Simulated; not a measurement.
# Li_i (6-fold void) in LiNbF6 (R-3), charge −1

How does the lattice of LiNbF6 (R-3) respond to Li_i (6-fold void) at charge −1, and which states lie at the filling edge? The model is a cell of 64 host atoms with 1 Li put in.

Program: an electronic-structure code. Level of theory: plane-wave PAW DFT, PBEsol; relaxation and single points of a defect supercell at fixed charge in a uniform background. Results are calculated unless marked as measured.

In doubt: warnings of the run leave room for a lower electronic state, so energies may not be the lowest and differences between runs may mislead.

### 1. Set-up

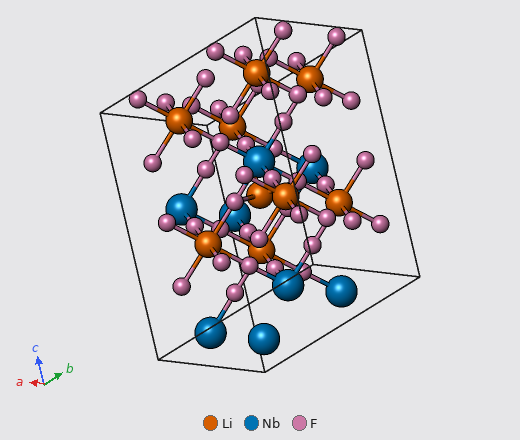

The cell as given, slightly off an axis (lithium orange, niobium blue, fluorine pink). Bonds to atoms that aren't drawn are left out.

The cell holds 65 atoms: 9 Li, 8 Nb and 48 F. Its edges and angles: a = 11.121 Å, b = 11.121 Å, c = 11.121 Å, α = 60.0°, β = 60.0°, γ = 60.0°. It derives from LiNbF6 (space group R-3). Nearest the centre at fractional (0.406, 0.406, 0.406): Li65 at 0.00 Å, F21 at 2.13 Å, F35 at 2.13 Å, F12 at 2.13 Å, Nb58 at 2.56 Å, F16 at 2.91 Å, F39 at 2.91 Å, F22 at 2.91 Å. The cell carries charge −1.

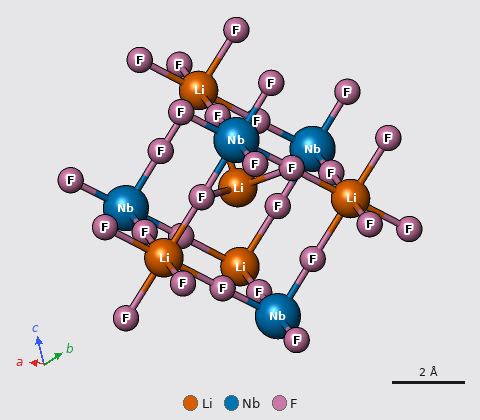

The atoms within 5 Å of the centre.

Structure file:

```xyz
65
Lattice="5.5583 3.2091 9.0824 -5.5583 3.2091 9.0824 0.0000 -6.4182 9.0824" Properties=species:S:1:pos:R:3 pbc="T T T"
Li    0.0000    0.0000    6.8118
Nb    0.0000    0.0000    0.0000
F    -1.4406   -0.8177    7.9843
F     0.0121    1.6565    7.9843
F     1.4285   -0.8388    7.9843
F     1.4406    0.8177    5.6393
F    -0.0121   -1.6565    5.6393
F    -1.4285    0.8388    5.6393
Li    0.0000   -3.2091   11.3530
Nb    0.0000   -3.2091    4.5412
F    -1.4406   -4.0268   12.5255
F     0.0121   -1.5526   12.5255
F     1.4285   -4.0478   12.5255
F     1.4406   -2.3914   10.1805
F    -0.0121   -4.8656   10.1805
F    -1.4285   -2.3703   10.1805
Li   -2.7791    1.6045   11.3530
Nb   -2.7791    1.6045    4.5412
F    -4.2198    0.7868   12.5255
F    -2.7670    3.2610   12.5255
F    -1.3507    0.7658   12.5255
F    -1.3385    2.4223   10.1805
F    -2.7913   -0.0519   10.1805
F    -4.2076    2.4433   10.1805
Li   -2.7791   -1.6045   15.8942
Nb   -2.7791   -1.6045    9.0824
F    -4.2198   -2.4223   17.0667
F    -2.7670    0.0519   17.0667
F    -1.3507   -2.4433   17.0667
F    -1.3385   -0.7868   14.7217
F    -2.7913   -3.2610   14.7217
F    -4.2076   -0.7658   14.7217
Li    2.7791    1.6045   11.3530
Nb    2.7791    1.6045    4.5412
F     1.3385    0.7868   12.5255
F     2.7913    3.2610   12.5255
F     4.2076    0.7658   12.5255
F     4.2198    2.4223   10.1805
F     2.7670   -0.0519   10.1805
F     1.3507    2.4433   10.1805
Li    2.7791   -1.6045   15.8942
Nb    2.7791   -1.6045    9.0824
F     1.3385   -2.4223   17.0667
F     2.7913    0.0519   17.0667
F     4.2076   -2.4433   17.0667
F     4.2198   -0.7868   14.7217
F     2.7670   -3.2610   14.7217
F     1.3507   -0.7658   14.7217
Li    0.0000    3.2091   15.8942
Nb    0.0000    3.2091    9.0824
F    -1.4406    2.3914   17.0667
F     0.0121    4.8656   17.0667
F     1.4285    2.3703   17.0667
F     1.4406    4.0268   14.7217
F    -0.0121    1.5526   14.7217
F    -1.4285    4.0478   14.7217
Li    0.0000    0.0000   20.4355
Nb    0.0000    0.0000   13.6236
F    -1.4406   -0.8177   21.6080
F     0.0121    1.6565   21.6080
F     1.4285   -0.8388   21.6080
F     1.4406    0.8177   19.2629
F    -0.0121   -1.6565   19.2629
F    -1.4285    0.8388   19.2629
Li    0.0000    0.0000   11.0647
```

Known beforehand: the electronic dielectric constant, 2.11, and the static one, 6.37, from a response run on this crystal (DFPT, PBEsol) at that run's own cell.

The cell's shortest repeat is 11.1 Å.

### 2. Geometry, PBEsol

Each atom starts 0.05 Å or so off its site in a random direction: a symmetric start keeps its symmetry, and would miss off-centre moves and Jahn–Teller distortions. Forces are taken at one point at (¼, ¼, ¼). The cell holds 1 electron more than the neutral one, with a uniform background that keeps it neutral on the whole.

A first try with fixed occupations did not converge (100 cycles in all, 64 s). This run has a Fermi–Dirac width of 0.01 eV.

qm1.relax_smeared/input.yaml reads:

```yaml
crystal:
  lattice:
    - [2.77914158, 1.60453816, 4.54121163]
    - [-2.77914158, 1.60453816, 4.54121163]
    - [0.0, -3.20907626, 4.54121165]
  atoms:
    - { symbol: Li, position: [0.5, 0.5, 0.5] }
    - { symbol: Nb, position: [0.0, 0.0, 0.0] }
    - { symbol: F, position: [0.2419393, 0.76031231, 0.7559414] }
    - { symbol: F, position: [0.76031231, 0.7559414, 0.2419393] }
    - { symbol: F, position: [0.7559414, 0.2419393, 0.76031231] }
    - { symbol: F, position: [0.7580607, 0.23968769, 0.2440586] }
    - { symbol: F, position: [0.23968769, 0.2440586, 0.7580607] }
    - { symbol: F, position: [0.2440586, 0.7580607, 0.23968769] }
  supercell: [2, 2, 2]
  defects:
    - { interstitial: { symbol: Li, position: [0.406083, 0.406083, 0.406083] } }
total_charge: -1
basis:
  ecutwfc: 420
  xc_grid: 2
hamiltonian:
  xc: pbesol
kpoints:
  mp_grid: { grid: [1, 1, 1], shift: [0.25, 0.25, 0.25] }
scf:
  occupations: { method: fermi_dirac, width: 0.01 }
  max_iter: 100
output:
  forces: true
  charged_corrections: { epsilon: 2.11, static_epsilon: 6.37 }
relax:
  f_tol: 0.02
  max_steps: 80
  random_displacement: { amplitude: 0.05, seed: 5412 }
checkpoint:
  write: "../qm1.relax_smeared.run"
  compress: false
  write_wavefunctions: true
  write_every: 100000
```

Run with:

```console
$ dft run input.yaml --threads 4 --pin off --max-ram 7536MiB --backend cpu --events-out ev --progress --plain --runs-dir out
```

Numbers of over 12 decimals in the logs are rounded to 6 here.

What it wrote:

```text
[... repeated set-up lines and file paths are left out, and long positions are rounded to six places ...]
Engine: dft, aarch64-unknown-linux-gnu
Pseudopotentials: kind: paw
Pseudopotential: Li, paw, valence charge 3, recommended cutoff 420 eV (normal), Li.paw
Pseudopotential: Nb, paw, valence charge 13, recommended cutoff 420 eV (normal), Nb.paw
Pseudopotential: F, paw, valence charge 7, recommended cutoff 420 eV (normal), F.paw
Functional definition: PBEsol
  exchange = pbesol_x
  correlation = pbesol_c
Crystal: 65 atoms, lattice volume = 972.017 Å³
Basis set: ecut = 420 eV, 18907 PW (Γ), exchange–correlation on 150×150×150 points (8 copies of the dense FFT grid, shifted against one another)
Bands: 299, of which v1, the nominal top of the filled ones, is band 234 counted from 1 (233 counted from 0)
Symmetry: 1 space group operations
k-points: 1
Non-local potential: Li, projectors of the file, l = 0: 3, l = 1: 2, l = 2: 1
Non-local potential: Nb, projectors of the file, l = 0: 3, l = 1: 2, l = 2: 2, l = 3: 1
Non-local potential: F, projectors of the file, l = 0: 2, l = 1: 2, l = 2: 1
PAW form: soft (Blöchl's): semilocal exchange-correlation on the pseudo side does not see the compensation charge
PAW frozen core: Nb, regenerated for the run's functional, and the local potential with it (the file was generated under x = pbe(κ = 0.804, μ = 0.219515), c = pbe(β = 0.066725))
PAW frozen core: F, regenerated for the run's functional, and the local potential with it (the file was generated under x = pbe(κ = 0.804, μ = 0.219515), c = pbe(β = 0.066725))
PAW one-centre angular grid: Li, 110 points (default); XC on 64 Gauss nodes
PAW one-centre angular grid: Nb, 590 points (default); XC on 64 Gauss nodes
PAW one-centre angular grid: F, 110 points (default); XC on 64 Gauss nodes
Initial density: superposition of atomic densities (neutral atoms scaled as one to the charged cell's electrons: chi_scale 0, normalization atom), corrected by the library's trained network
Initial wavefunctions: pseudopotential atomic-orbital guess
Functional: x = pbesol(κ = 0.804, μ = 0.123457), c = pbesol(β = 0.046)
SCF iter   1: F=—  HF=-76276.388213 eV  |F-HF|=—  |Δ(HF+E_count)|=         —  Δρ=3.15e-2  dr2=1.69e1  ethr=1.77e-3  ⟨swp⟩=5.0  Hψ=1016  notcnv=0  defer=42
preconditioner: auto → Resta (q_TF=auto, 2.415 Å⁻¹)  ε∞=3.5  [insulator: Δε(μ)=0.132 eV  Ē_g=14.829 eV  σ=0.010 eV  W_gap=1.00  n_scr=258 (ndim 8)  ℏωp=23.4 eV  f_vac=0.278  D(μ)=0.54/eV (n_scr^D=0)  ε∞_Penn≈3.5]
SCF iter   2: F=—  HF=-76276.729343 eV  |F-HF|=—  |Δ(HF+E_count)|=   3.41e-1  Δρ=3.03e-2  dr2=2.10e1  ethr=1.77e-3  ⟨swp⟩=2.0  Hψ=579  notcnv=0  defer=57
SCF iter   3: F=—  HF=-76275.578212 eV  |F-HF|=—  |Δ(HF+E_count)|=    1.15e0  Δρ=2.26e-2  dr2=1.04e1  ethr=1.77e-3  ⟨swp⟩=2.0  Hψ=560  notcnv=0  defer=45
SCF iter   4: F=—  HF=-76274.968063 eV  |F-HF|=—  |Δ(HF+E_count)|=   6.10e-1  Δρ=2.15e-2  dr2=1.24e1  ethr=1.77e-3  ⟨swp⟩=1.0  Hψ=254  notcnv=0  defer=45
SCF iter   5: F=—  HF=-76275.286740 eV  |F-HF|=—  |Δ(HF+E_count)|=   3.19e-1  Δρ=2.06e-2  dr2=9.51e0  ethr=1.77e-3  ⟨swp⟩=2.0  Hψ=345  notcnv=0  defer=45
SCF iter   6: F=—  HF=-76274.921066 eV  |F-HF|=—  |Δ(HF+E_count)|=   3.66e-1  Δρ=1.79e-2  dr2=7.70e0  ethr=1.77e-3  ⟨swp⟩=1.0  Hψ=254  notcnv=0  defer=45
SCF iter   7: F=—  HF=-76274.403777 eV  |F-HF|=—  |Δ(HF+E_count)|=   5.17e-1  Δρ=1.43e-2  dr2=4.52e0  ethr=1.65e-3  ⟨swp⟩=3.0  Hψ=617  notcnv=0  defer=42
SCF iter   8: F=—  HF=-76274.356441 eV  |F-HF|=—  |Δ(HF+E_count)|=   4.73e-2  Δρ=1.47e-2  dr2=5.09e0  ethr=9.67e-4  ⟨swp⟩=2.0  Hψ=259  notcnv=0  defer=42
SCF iter   9: F=—  HF=-76274.463421 eV  |F-HF|=—  |Δ(HF+E_count)|=   1.07e-1  Δρ=2.22e-2  dr2=1.04e1  ethr=9.67e-4  ⟨swp⟩=1.0  Hψ=257  notcnv=0  defer=42
SCF iter  10: F=—  HF=-76274.292559 eV  |F-HF|=—  |Δ(HF+E_count)|=   1.71e-1  Δρ=1.16e-2  dr2=3.01e0  ethr=9.67e-4  ⟨swp⟩=2.0  Hψ=258  notcnv=0  defer=42
SCF iter  11: F=—  HF=-76274.928374 eV  |F-HF|=—  |Δ(HF+E_count)|=   6.36e-1  Δρ=1.76e-2  dr2=7.80e0  ethr=6.42e-4  ⟨swp⟩=3.0  Hψ=349  notcnv=0  defer=42  recentre
SCF iter  12: F=—  HF=-76274.666597 eV  |F-HF|=—  |Δ(HF+E_count)|=   2.62e-1  Δρ=1.63e-2  dr2=7.09e0  ethr=6.42e-4  ⟨swp⟩=2.0  Hψ=260  notcnv=0  defer=42
SCF iter  13: F=—  HF=-76274.805244 eV  |F-HF|=—  |Δ(HF+E_count)|=   1.39e-1  Δρ=1.93e-2  dr2=8.94e0  ethr=6.42e-4  ⟨swp⟩=2.0  Hψ=275  notcnv=0  defer=42
SCF iter  14: F=—  HF=-76274.394242 eV  |F-HF|=—  |Δ(HF+E_count)|=   4.11e-1  Δρ=1.37e-2  dr2=4.79e0  ethr=6.42e-4  ⟨swp⟩=2.0  Hψ=347  notcnv=0  defer=42
SCF iter  15: F=—  HF=-76274.256911 eV  |F-HF|=—  |Δ(HF+E_count)|=   1.37e-1  Δρ=1.49e-2  dr2=5.44e0  ethr=6.42e-4  ⟨swp⟩=2.0  Hψ=264  notcnv=0  defer=42
SCF iter  16: F=—  HF=-76274.562158 eV  |F-HF|=—  |Δ(HF+E_count)|=   3.05e-1  Δρ=1.60e-2  dr2=6.60e0  ethr=6.42e-4  ⟨swp⟩=2.0  Hψ=260  notcnv=0  defer=42
SCF iter  17: F=—  HF=-76274.940276 eV  |F-HF|=—  |Δ(HF+E_count)|=   3.78e-1  Δρ=1.76e-2  dr2=7.91e0  ethr=6.42e-4  ⟨swp⟩=2.0  Hψ=260  notcnv=0  defer=42
SCF iter  18: F=—  HF=-76274.493692 eV  |F-HF|=—  |Δ(HF+E_count)|=   4.47e-1  Δρ=1.59e-2  dr2=6.38e0  ethr=6.42e-4  ⟨swp⟩=2.0  Hψ=347  notcnv=0  defer=42
SCF iter  19: F=—  HF=-76274.195026 eV  |F-HF|=—  |Δ(HF+E_count)|=   2.99e-1  Δρ=1.29e-2  dr2=3.82e0  ethr=6.42e-4  ⟨swp⟩=2.0  Hψ=265  notcnv=0  defer=42
SCF iter  20: F=—  HF=-76274.753988 eV  |F-HF|=—  |Δ(HF+E_count)|=   5.59e-1  Δρ=2.19e-2  dr2=1.16e1  ethr=6.42e-4  ⟨swp⟩=2.0  Hψ=259  notcnv=0  defer=42  recentre
SCF iter  21: F=—  HF=-76274.252061 eV  |F-HF|=—  |Δ(HF+E_count)|=   5.02e-1  Δρ=1.11e-2  dr2=3.13e0  ethr=6.42e-4  ⟨swp⟩=2.0  Hψ=350  notcnv=0  defer=42
SCF iter  22: F=—  HF=-76274.459785 eV  |F-HF|=—  |Δ(HF+E_count)|=   2.08e-1  Δρ=1.47e-2  dr2=5.54e0  ethr=6.42e-4  ⟨swp⟩=2.0  Hψ=260  notcnv=0  defer=42
SCF iter  23: F=—  HF=-76274.718129 eV  |F-HF|=—  |Δ(HF+E_count)|=   2.58e-1  Δρ=1.40e-2  dr2=5.29e0  ethr=6.42e-4  ⟨swp⟩=2.0  Hψ=260  notcnv=0  defer=42
SCF iter  24: F=—  HF=-76274.897589 eV  |F-HF|=—  |Δ(HF+E_count)|=   1.79e-1  Δρ=1.35e-2  dr2=5.05e0  ethr=6.42e-4  ⟨swp⟩=1.0  Hψ=344  notcnv=0  defer=42
SCF iter  25: F=—  HF=-76275.000587 eV  |F-HF|=—  |Δ(HF+E_count)|=   1.03e-1  Δρ=1.30e-2  dr2=4.70e0  ethr=6.42e-4  ⟨swp⟩=1.0  Hψ=257  notcnv=0  defer=42
SCF iter  26: F=—  HF=-76274.825987 eV  |F-HF|=—  |Δ(HF+E_count)|=   1.75e-1  Δρ=1.19e-2  dr2=3.90e0  ethr=6.42e-4  ⟨swp⟩=1.0  Hψ=257  notcnv=0  defer=42
SCF iter  27: F=—  HF=-76274.608716 eV  |F-HF|=—  |Δ(HF+E_count)|=   2.17e-1  Δρ=1.10e-2  dr2=3.27e0  ethr=6.42e-4  ⟨swp⟩=2.0  Hψ=347  notcnv=0  defer=42
[...]
relax step  10: F+E_penalty+E_count = -76275.74042489 eV  Δ(F+E_penalty+E_count) = -6.853e-2 eV  max|allowed force component| = 3.209e-1 eV/Å  Δτ_max = 0.2000 Å  (18 SCF iters, dr2 threshold 1.00e-4 eV, accepted)
relax step  11: F+E_penalty+E_count = -76275.78701283 eV  Δ(F+E_penalty+E_count) = -4.659e-2 eV  max|allowed force component| = 3.398e-1 eV/Å  Δτ_max = 0.2000 Å  (14 SCF iters, dr2 threshold 6.83e-5 eV, accepted)
relax step  12: F+E_penalty+E_count = -76275.81339721 eV  Δ(F+E_penalty+E_count) = -2.638e-2 eV  max|allowed force component| = 4.322e-2 eV/Å  Δτ_max = 0.2000 Å  (13 SCF iters, dr2 threshold 7.66e-5 eV, accepted)
relax step  13: F+E_penalty+E_count = -76275.81344667 eV  Δ(F+E_penalty+E_count) = -4.945e-5 eV  max|allowed force component| = 4.075e-2 eV/Å  Δτ_max = 0.0000 Å  (14 SCF iters, accepted)
relax step  14: F+E_penalty+E_count = -76275.81656270 eV  Δ(F+E_penalty+E_count) = -3.116e-3 eV  max|allowed force component| = 2.288e-2 eV/Å  Δτ_max = 0.0831 Å  (22 SCF iters, accepted)
relax step  15: F+E_penalty+E_count = -76275.81674937 eV  Δ(F+E_penalty+E_count) = -1.867e-4 eV  max|allowed force component| = 3.221e-2 eV/Å  Δτ_max = 0.0610 Å  (18 SCF iters, accepted)
SCF iter   1: F=—  HF=-76275.815795 eV  |F-HF|=—  |Δ(HF+E_count)|=         —  Δρ=6.38e-4  dr2=9.60e-3  ethr=4.36e-6  ⟨swp⟩=6.0  Hψ=758  notcnv=0  defer=34
SCF iter   2: F=—  HF=-76275.815800 eV  |F-HF|=—  |Δ(HF+E_count)|=   5.10e-6  Δρ=4.88e-4  dr2=1.70e-3  ethr=2.05e-6  ⟨swp⟩=2.0  Hψ=350  notcnv=0  defer=34
SCF iter   3: F=—  HF=-76275.815690 eV  |F-HF|=—  |Δ(HF+E_count)|=   1.10e-4  Δρ=2.73e-4  dr2=1.77e-3  ethr=3.64e-7  ⟨swp⟩=2.0  Hψ=491  notcnv=0  defer=34
SCF iter   4: F=—  HF=-76275.815654 eV  |F-HF|=—  |Δ(HF+E_count)|=   3.55e-5  Δρ=1.46e-4  dr2=6.17e-4  ethr=3.64e-7  ⟨swp⟩=1.0  Hψ=263  notcnv=0  defer=34
SCF iter   5: F=—  HF=-76275.815638 eV  |F-HF|=—  |Δ(HF+E_count)|=   1.59e-5  Δρ=8.98e-5  dr2=1.14e-4  ethr=1.32e-7  ⟨swp⟩=1.0  Hψ=263  notcnv=0  defer=34
SCF iter   6: F=—  HF=-76275.815653 eV  |F-HF|=—  |Δ(HF+E_count)|=   1.42e-5  Δρ=6.15e-5  dr2=5.79e-5  ethr=2.44e-8  ⟨swp⟩=1.0  Hψ=263  notcnv=0  defer=34
SCF iter   7: F=—  HF=-76275.817136 eV  |F-HF|=—  |Δ(HF+E_count)|=   1.48e-3  Δρ=4.86e-5  dr2=3.50e-5  ethr=1.24e-8  ⟨swp⟩=2.0  Hψ=271  notcnv=0  defer=34
SCF iter   8: F=—  HF=-76275.817134 eV  |F-HF|=—  |Δ(HF+E_count)|=   2.13e-6  Δρ=3.74e-5  dr2=2.70e-5  ethr=7.48e-9  ⟨swp⟩=1.0  Hψ=263  notcnv=0  defer=34
SCF iter   9: F=—  HF=-76275.817132 eV  |F-HF|=—  |Δ(HF+E_count)|=   1.89e-6  Δρ=2.17e-5  dr2=5.25e-6  ethr=5.77e-9  ⟨swp⟩=2.0  Hψ=282  notcnv=0  defer=34
SCF iter  10: F=—  HF=-76275.817131 eV  |F-HF|=—  |Δ(HF+E_count)|=   4.79e-7  Δρ=1.28e-5  dr2=3.05e-6  ethr=1.12e-9  ⟨swp⟩=2.0  Hψ=282  notcnv=0  defer=34
SCF iter  11: F=—  HF=-76275.817131 eV  |F-HF|=—  |Δ(HF+E_count)|=   7.36e-9  Δρ=9.08e-6  dr2=1.84e-6  ethr=6.52e-10  ⟨swp⟩=1.0  Hψ=263  notcnv=0  defer=34
SCF iter  12: F=—  HF=-76275.817131 eV  |F-HF|=—  |Δ(HF+E_count)|=   6.01e-9  Δρ=8.99e-6  dr2=9.77e-7  ethr=3.94e-10  ⟨swp⟩=1.0  Hψ=263  notcnv=0  defer=34
SCF iter  13: F=—  HF=-76275.817131 eV  |F-HF|=—  |Δ(HF+E_count)|=   6.06e-8  Δρ=5.47e-6  dr2=5.06e-7  ethr=2.09e-10  ⟨swp⟩=2.0  Hψ=264  notcnv=0  defer=34
SCF iter  14: F=—  HF=-76275.817131 eV  |F-HF|=—  |Δ(HF+E_count)|=   2.07e-8  Δρ=3.07e-6  dr2=1.17e-7  ethr=1.08e-10  ⟨swp⟩=1.0  Hψ=263  notcnv=0  defer=34
SCF iter  15: F=-76275.817131 eV  HF=-76275.817131 eV  |F-HF|=3.86e-8  |Δ(HF+E_count)|=   2.10e-9  Δρ=2.20e-6  dr2=5.55e-8  ethr=2.14e-11  ⟨swp⟩=3.0  Hψ=738  notcnv=0
SCF 16 converged in 15 iterations: F = -76275.817131 eV  dr2 = 5.55e-8
relax step  16: F+E_penalty+E_count = -76275.81713119 eV  Δ(F+E_penalty+E_count) = -3.818e-4 eV  max|allowed force component| = 1.231e-2 eV/Å  Δτ_max = 0.0075 Å  (15 SCF iters, accepted)
NSCF: frozen V_eff on 1 k-points
the band table was solved once a step of the walk had ended and its energy, with any forces and stress, was formed, with the checks that follow a solve (1051 applications of the Hamiltonian). They found nothing against the state; [...]
SCF converged after 15 iterations
Free energy (F): -76275.817131 eV
Harris-Foulkes:  -76275.817131 eV  (|F-HF|=3.86e-8)
Internal energy: -76275.773075 eV  (E = F + TS)
E sigma→0 (E₀):  -76275.795103 eV
Entropy (-TS):   -0.044056 eV (-0.678 meV/atom)
Fermi energy:    4.676774 eV
--- Per-component energies (eV) ---
  E_band       = -5717.371481
  E_kinetic    = 13222.074231
  E_local      = -48493.596822  (includes V_loc(G=0)·N_el)
  E_nonlocal   = 4169.844145
  E_hartree    = 18085.610102
  E_xc         = -5252.973136
  E_vxc        = -6672.256271  (∫ρ·V_xc dr)
  E_paw        = -33598.284057  (= ΣΔE_a)
  E_vpaw       = -4114.750340  (= ΣTr[D̂ρ^β])
  E_aug_tail   = 0.098187  (compensation charges beyond the density's cutoff)
  E_ewald      = -24412.092642
  E_core_change = 3.546918  (= ΣΔE_core)
  E_smearing   = -0.044056  (= −TS)
  E_closure    = 0.000000  (closes the sum)
  E_deformation_potential = -9.843934  (in the stress; not in F)
  Σ components = -76275.817131   (vs F -76275.817131, Δ=0.00e0)
--- Forces (eV/Å), atoms counted from 1 ---
  atom   1  Li     0.00057034    -0.00024798    -0.00009945
  atom   2  Nb     0.00213269    -0.00425943    -0.00499038
  [... 9 atoms left out ...]
  atom  12  F     -0.00162885     0.00069416     0.00211921
  [... 1 atom left out ...]
  atom  14  F      0.00223723    -0.00940937    -0.00580139
  [... 1 atom left out ...]
  atom  16  F     -0.00113527     0.00061813    -0.00041744
  [... 4 atoms left out ...]
  atom  21  F      0.00310904     0.00057457    -0.00086194
  atom  22  F      0.00201839     0.00147300    -0.00032802
  atom  23  F      0.00096338    -0.00116979     0.00064903
  [... 11 atoms left out ...]
  atom  35  F     -0.00558833     0.00330349     0.00499295
  [... 3 atoms left out ...]
  atom  39  F      0.00408684    -0.00050764    -0.00642798
  [... 18 atoms left out ...]
  atom  58  Nb     0.00023763     0.00148071     0.00632610
  [... 6 atoms left out ...]
  atom  65  Li    -0.00776008     0.00427748     0.00763692
  max |Σ_I F_I| component: 5.69e-5 eV/Å
--- Charged-cell corrections in eV (Makov–Payne, q = -1.000 e, ε = 6.370) ---
  F (periodic)     = -76275.817131  (uncorrected; the corrections below are reported, never added to it)
  E_corr1          = +0.329557  (monopole, q²α_M/2εL)
  F Makov-Payne    = -76275.487574  (F + E_corr1; no measured alignment; for a localised charge, not one spread in a band: unchecked)
  no potential alignment in this run, which stands beside a crystal: run the host's input off dft write-host-input, and read the two finished runs by dft place-levels (neither reads a slab, a wire or a sheet, whose cell leaves a vacuum)
--- Band table (eV) ---
  k-point 0: bands = ["-54.1051", "-54.0994", "-54.0984", "-54.0917", [... 291 left out ...] "12.4967", "12.6371", "12.7122", "12.9083"]
--- Relaxed structure (16 steps of the walk, 16 accepted, 0 SCFs on fresh bases) ---
  F+E_penalty+E_count = -76275.81713119 eV   max|allowed force component| = 1.231e-2 eV/Å
  atoms:
    - { symbol: Li, position: [0.247793, 0.251962, 0.248340] }
    - { symbol: Nb, position: [-0.001280, 0.000765, -0.000841] }
    [... 9 atoms left out ...]
    - { symbol: F, position: [0.384386, 0.374964, 0.614556] }
    [... 1 atom left out ...]
    - { symbol: F, position: [0.382106, 0.130147, 0.612403] }
    [... 1 atom left out ...]
    - { symbol: F, position: [0.125708, 0.380982, 0.618633] }
    [... 4 atoms left out ...]
    - { symbol: F, position: [0.369185, 0.633107, 0.386507] }
    - { symbol: F, position: [0.384358, 0.614272, 0.131159] }
    - { symbol: F, position: [0.120832, 0.624017, 0.377651] }
    [... 11 atoms left out ...]
    - { symbol: F, position: [0.606131, 0.383003, 0.377666] }
    [... 3 atoms left out ...]
    - { symbol: F, position: [0.606217, 0.135412, 0.377502] }
    [... 18 atoms left out ...]
    - { symbol: Nb, position: [0.498477, 0.513487, 0.499627] }
    [... 6 atoms left out ...]
    - { symbol: Li, position: [0.488130, 0.262203, 0.489255] }
```

Wall time 7.7 min (4 threads of Arm Neoverse V2, shared host); peak memory 2.1 GiB.

[end of part 1 of 2]

[Logs are printed without paths, hosts, clocks, repeated set-up lines and the standing remarks that a program may print on its own settings, such as how far it seeks lower states.]

[Hosts, paths, dates, database ids (printed as entryN), source tags and the programs' standing remarks are cut or masked in the printed files.]

[A defect's name tells the site on which it was built; relaxed atoms can leave that site.]

[For some hosts the program warned that the k-mesh of the response run may be too coarse for force constants and the static dielectric constant; such warnings are not shown here.]
